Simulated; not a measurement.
# C4H6Si: one molecule under many settings, part 2 of 2

Gaussian basis; the settings change from run to run.

### 7 B97M-V/def2-SVP

in.yaml reads:

```yaml
crystal:
  periodic: [false, false, false]
  atoms:
    - {symbol: C, position_ang: [-1.139180, 0.658424, -0.195778]}
    - {symbol: C, position_ang: [-0.828894, 0.230918, 1.037782]}
    - {symbol: Si, position_ang: [0.815359, -0.633766, 0.901448]}
    - {symbol: C, position_ang: [0.934531, -0.314177, -0.929807]}
    - {symbol: C, position_ang: [-0.173821, 0.360031, -1.272897]}
    - {symbol: H, position_ang: [-2.050560, 1.202856, -0.430422]}
    - {symbol: H, position_ang: [-1.472293, 0.401493, 1.890877]}
    - {symbol: H, position_ang: [0.767546, -2.078037, 1.258731]}
    - {symbol: H, position_ang: [1.899595, 0.005761, 1.695986]}
    - {symbol: H, position_ang: [1.699337, -0.578952, -1.647995]}
    - {symbol: H, position_ang: [-0.386318, 0.688449, -2.287324]}
basis:
  gaussian: {orbitals: def2-SVP}
hamiltonian: {xc: {name: B97M-V}}
```

Started as:

```console
$ dft run in.yaml --threads 4 --pin off --events-out ev --progress --plain --max-ram 10444MiB
```

Log, cut to the lines that bear on the results:

```text
Functional definition: B97M-V
  name "B97M-V"
  cite "Mardirossian & Head-Gordon, J. Chem. Phys. 142, 074111 (2015) doi:10.1063/1.4907719"
  cite "Becke, J. Chem. Phys. 107, 8554 (1997) doi:10.1063/1.475007"
  cite "Vydrov & Van Voorhis, J. Chem. Phys. 133, 244103 (2010) doi:10.1063/1.3521275"
  # Of w^i u^j: cxij and so on, Table III.
[...]
  gx(w, u) = cx00 + cx01*u + cx02*u^2 + (cx10 + cx11*u)*w
  gss(w, u) = css00 + css02*u^2 + css10*w + (css32*w^3 + css42*w^4)*u^2
  gos(w, u) = cos00 + cos01*u + cos03*u^3 + cos10*w + cos32*w^3*u^2
[...]
      + integral(e_c_pw_mod_opposite_spin*gos(b97_w_opposite, b97_u_opposite)) + vv10(b, c)
1176 factors; their error is unknown
[...]
mean field -12114.61087127 eV, -445.2037379411 hartree, gradient 6.6e-6 eV, S^2 0.000000; 0 other end points of the search recorded, 0 dependent functions left out
reference -12114.61092344 eV, -445.2037398583 hartree; 22, 22 occupied and 82, 82 virtual orbitals, 1176 factors
Total energy: -12114.61092344 eV, -445.2037398583 hartree
```

It took 2.6 s on 4 threads of Intel Xeon at 2.60GHz, shared host.

### 8 PBE0-DH/def2-SVP

in.yaml, as its differences from that of step 7:

```diff
@@ -16,2 +16,3 @@
   gaussian: {orbitals: def2-SVP}
-hamiltonian: {xc: {name: B97M-V}}
+hamiltonian: {xc: {name: PBE0-DH}}
+output: {forces: true}
```

Same command.

Log, cut to the lines that bear on the results:

```text
Functional definition: PBE0-DH
  name "PBE0-DH"
  cite "Brémond & Adamo, J. Chem. Phys. 135, 024106 (2011) doi:10.1063/1.3604569"
  cite "Perdew, Burke & Ernzerhof, Phys. Rev. Lett. 77, 3865 (1996) doi:10.1103/PhysRevLett.77.3865"
[...]
1058 factors; integrals over basis functions are off by at most 1.3e-3 eV
[...]
mean field -12104.59182680 eV, -444.8355448478 hartree, gradient 5.0e-6 eV, S^2 0.000000; 0 other end points of the search recorded, 0 dependent functions left out
9 core orbitals not correlated: weight in the atoms' cores, before any rotation towards them, 1.000 or more for the frozen orbitals, at most 0.000 for the correlated occupied ones
reference -12104.59184551 eV, -444.8355455355 hartree; 13, 13 occupied and 82, 82 virtual orbitals, 1058 factors
second order -21.08196321 eV of doubles, -0.00000000 eV of singles
[...]
Atom 1 at    -0.828894     0.230918     1.037782 Å, force     0.093472    -0.068132     0.083589 eV/Å
Atom 2 at     0.815359    -0.633766     0.901448 Å, force     0.126990    -0.098659     0.141134 eV/Å
Atom 3 at     0.934531    -0.314177    -0.929807 Å, force     0.075158    -0.062644     0.103836 eV/Å
Atom 4 at    -0.173821     0.360031    -1.272897 Å, force    -0.149737     0.078513     0.013335 eV/Å
Atom 5 at    -2.050560     1.202856    -0.430422 Å, force    -0.158140     0.092894    -0.033200 eV/Å
Atom 6 at    -1.472293     0.401493     1.890877 Å, force    -0.142227     0.040501     0.174515 eV/Å
Atom 7 at     0.767546    -2.078037     1.258731 Å, force     0.004095    -0.014038     0.007535 eV/Å
Atom 8 at     1.899595     0.005761     1.695986 Å, force     0.012407     0.001238     0.010807 eV/Å
Atom 9 at     1.699337    -0.578952    -1.647995 Å, force     0.156476    -0.051692    -0.158672 eV/Å
Atom 10 at    -0.386318     0.688449    -2.287324 Å, force    -0.030163     0.053281    -0.176078 eV/Å
Dipole moment:    -0.076328     0.059293    -0.084834 e Å
```

Run time: 2.7 s. Hardware: 4 threads of Intel Xeon at 2.60GHz, shared host.

Largest force 0.229 eV/Å, dipole 0.62 D.

### 9 wB97/STO-3G

Set apart from the defaults: charge +1, multiplicity 2, atoms shaken by 0.03 Å, density fitting with cc-pVTZ-jkfit.

in.yaml reads:

```yaml
crystal:
  periodic: [false, false, false]
  atoms:
    - {symbol: C, position_ang: [-1.168417, 0.645064, -0.209507]}
    - {symbol: C, position_ang: [-0.812412, 0.231954, 1.077003]}
    - {symbol: Si, position_ang: [0.827469, -0.578180, 0.885661]}
    - {symbol: C, position_ang: [0.948377, -0.359019, -0.906521]}
    - {symbol: C, position_ang: [-0.194743, 0.416292, -1.276859]}
    - {symbol: H, position_ang: [-2.044724, 1.278327, -0.461886]}
    - {symbol: H, position_ang: [-1.430003, 0.401349, 1.918593]}
    - {symbol: H, position_ang: [0.759879, -2.068592, 1.232637]}
    - {symbol: H, position_ang: [1.893788, 0.037592, 1.682865]}
    - {symbol: H, position_ang: [1.746923, -0.575381, -1.634729]}
    - {symbol: H, position_ang: [-0.382439, 0.725037, -2.295942]}
basis:
  gaussian: {orbitals: STO-3G, fitting: {mean_field: cc-pVTZ-jkfit}}
total_charge: 1
magnetization: {spin_polarized: true, initial_magnetization: 1}
hamiltonian: {xc: {name: wB97}}
```

Same command.

Log, cut to the lines that bear on the results:

```text
Functional definition: wB97
  name "wB97"
  cite "Chai & Head-Gordon, J. Chem. Phys. 128, 084106 (2008) doi:10.1063/1.2834918"
  cite "Becke, J. Chem. Phys. 107, 8554 (1997) doi:10.1063/1.475007"
[...]
  # The coefficients of nought are those of the uniform gas.
[...]
      + integral(e_c_pw_opposite_spin*poly(b97_u_opposite, 1, cos1, cos2, cos3, cos4))
617 factors; integrals over basis functions are off by at most 8.6e-4 eV
617 factors; integrals over basis functions are off by at most 3.5e-7 eV
[...]
mean field -11971.99483135 eV, -439.9626951424 hartree, gradient 2.5e-5 eV, S^2 0.806017; 0 other end points of the search recorded, 0 dependent functions left out
reference -11971.99482475 eV, -439.9626949000 hartree; 22, 21 occupied and 13, 14 virtual orbitals, 617 factors
Total energy: -11971.99482475 eV, -439.9626949000 hartree
```

Wall time 1.7 s (4 threads of Intel Xeon at 2.60GHz, shared host).

⟨S²⟩ 0.806.

### 10 SVWN5/def2-mTZVPP

in.yaml reads:

```yaml
crystal:
  periodic: [false, false, false]
  atoms:
    - {symbol: C, position_ang: [-1.139180, 0.658424, -0.195778]}
    - {symbol: C, position_ang: [-0.828894, 0.230918, 1.037782]}
    - {symbol: Si, position_ang: [0.815359, -0.633766, 0.901448]}
    - {symbol: C, position_ang: [0.934531, -0.314177, -0.929807]}
    - {symbol: C, position_ang: [-0.173821, 0.360031, -1.272897]}
    - {symbol: H, position_ang: [-2.050560, 1.202856, -0.430422]}
    - {symbol: H, position_ang: [-1.472293, 0.401493, 1.890877]}
    - {symbol: H, position_ang: [0.767546, -2.078037, 1.258731]}
    - {symbol: H, position_ang: [1.899595, 0.005761, 1.695986]}
    - {symbol: H, position_ang: [1.699337, -0.578952, -1.647995]}
    - {symbol: H, position_ang: [-0.386318, 0.688449, -2.287324]}
basis:
  gaussian: {orbitals: def2-mTZVPP}
hamiltonian: {xc: {name: SVWN5}}
output: {forces: true}
```

The command is unchanged.

Log, cut to the lines that bear on the results:

```text
Functional definition: SVWN5
  name "SVWN5"
  cite "Dirac, Proc. Camb. Phil. Soc. 26, 376 (1930) doi:10.1017/S0305004100016108"
  cite "Slater, Phys. Rev. 81, 385 (1951) doi:10.1103/PhysRev.81.385"
  cite "Vosko, Wilk & Nusair, Can. J. Phys. 58, 1200 (1980) doi:10.1139/p80-159"
[...]
1328 factors; their error is unknown
[...]
mean field -12052.64926963 eV, -442.9266910796 hartree, gradient 4.8e-5 eV, S^2 0.000000; 0 other end points of the search recorded, 0 dependent functions left out
[...]
reference -12052.64930796 eV, -442.9266924885 hartree; 22, 22 occupied and 111, 111 virtual orbitals, 1328 factors
Total energy: -12052.64930796 eV, -442.9266924885 hartree
Atom 0 at    -1.139180     0.658424    -0.195778 Å, force     0.458175    -0.180931    -0.323692 eV/Å
Atom 1 at    -0.828894     0.230918     1.037782 Å, force     0.296157    -0.132626    -0.133897 eV/Å
Atom 2 at     0.815359    -0.633766     0.901448 Å, force    -0.154488     0.119895    -0.171685 eV/Å
Atom 3 at     0.934531    -0.314177    -0.929807 Å, force    -0.119734    -0.004205     0.329983 eV/Å
Atom 4 at    -0.173821     0.360031    -1.272897 Å, force    -0.289748     0.050143     0.510859 eV/Å
Atom 5 at    -2.050560     1.202856    -0.430422 Å, force    -0.309910     0.183859    -0.073726 eV/Å
Atom 6 at    -1.472293     0.401493     1.890877 Å, force    -0.193264     0.040003     0.309139 eV/Å
Atom 7 at     0.767546    -2.078037     1.258731 Å, force    -0.009990    -0.152373     0.033242 eV/Å
Atom 8 at     1.899595     0.005761     1.695986 Å, force     0.112388     0.072881     0.080559 eV/Å
Atom 9 at     1.699337    -0.578952    -1.647995 Å, force     0.277262    -0.105329    -0.215784 eV/Å
Atom 10 at    -0.386318     0.688449    -2.287324 Å, force    -0.066849     0.108682    -0.344998 eV/Å
Dipole moment:    -0.067261     0.052258    -0.074758 e Å
```

Wall time 0.75 s (4 threads of Intel Xeon at 2.60GHz, shared host).

Largest force 0.589 eV/Å, dipole 0.54 D.

### 11 All runs side by side

```csv
level,charge,multiplicity,geometry,functions,energy (eV),time
revPBE0/aug-cc-pVDZ,-1,2,shaken,173,-12113.069,11 s
PBEsol/ANO-RCC-VTZP,0,1,relaxed,238,-12099.597,4.4 s
B3LYP5/def2-TZVPP,0,1,relaxed,250,-12120.357,15 s
wB97X/def2-SVP,0,1,relaxed,104,-12131.609,18 s
revPBE0/6-31++G**,0,1,relaxed,135,-12119.512,1.9 s
B97M-V/def2-SVP,0,1,relaxed,104,-12114.611,2.6 s
PBE0-DH/def2-SVP,0,1,relaxed,104,-12107.227,2.7 s
wB97/STO-3G,1,2,shaken,35,-11971.995,1.7 s
SVWN5/def2-mTZVPP,0,1,relaxed,133,-12052.649,0.75 s
```

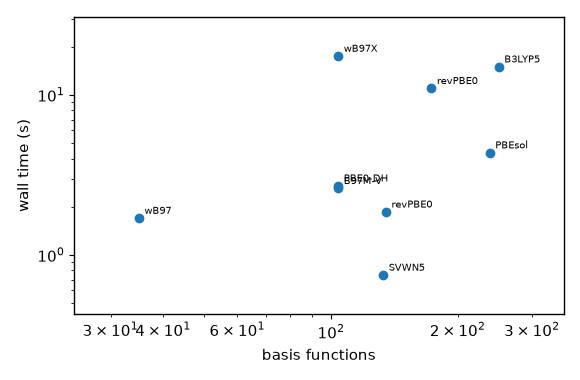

Wall time against the number of basis functions (shared host).

### 12 Summary of results

What follows sums up all 2 parts.

```
                                         quantity                      value
                                             runs                          9
                                         quickest  SVWN5/def2-mTZVPP, 0.75 s
                                          slowest       wB97X/def2-SVP, 18 s
spread of total energies, same state and geometry                    79.0 eV
                  dipole, same state and geometry             0.54 to 0.67 D
```

**Reading.** wB97X/def2-SVP took 23 times as long as SVWN5/def2-mTZVPP. The jobs differ in tasks and options as well as level. Total energies at one charge and spin differ by 79 eV between levels, so only differences within one level mean anything. Some of these runs are scalar-relativistic and others not, which shifts the totals of all-electron atoms past neon by several eV an atom and more; core potentials, where a basis has them, take the core out of the total altogether. At the PBE0-D4/def2-TZVP geometry and in the same state, the sound runs without point charges leave forces up to 0.59 eV/Å (SVWN5/def2-mTZVPP). At that geometry and state the dipole changes by 23 % between the lowest and highest value.
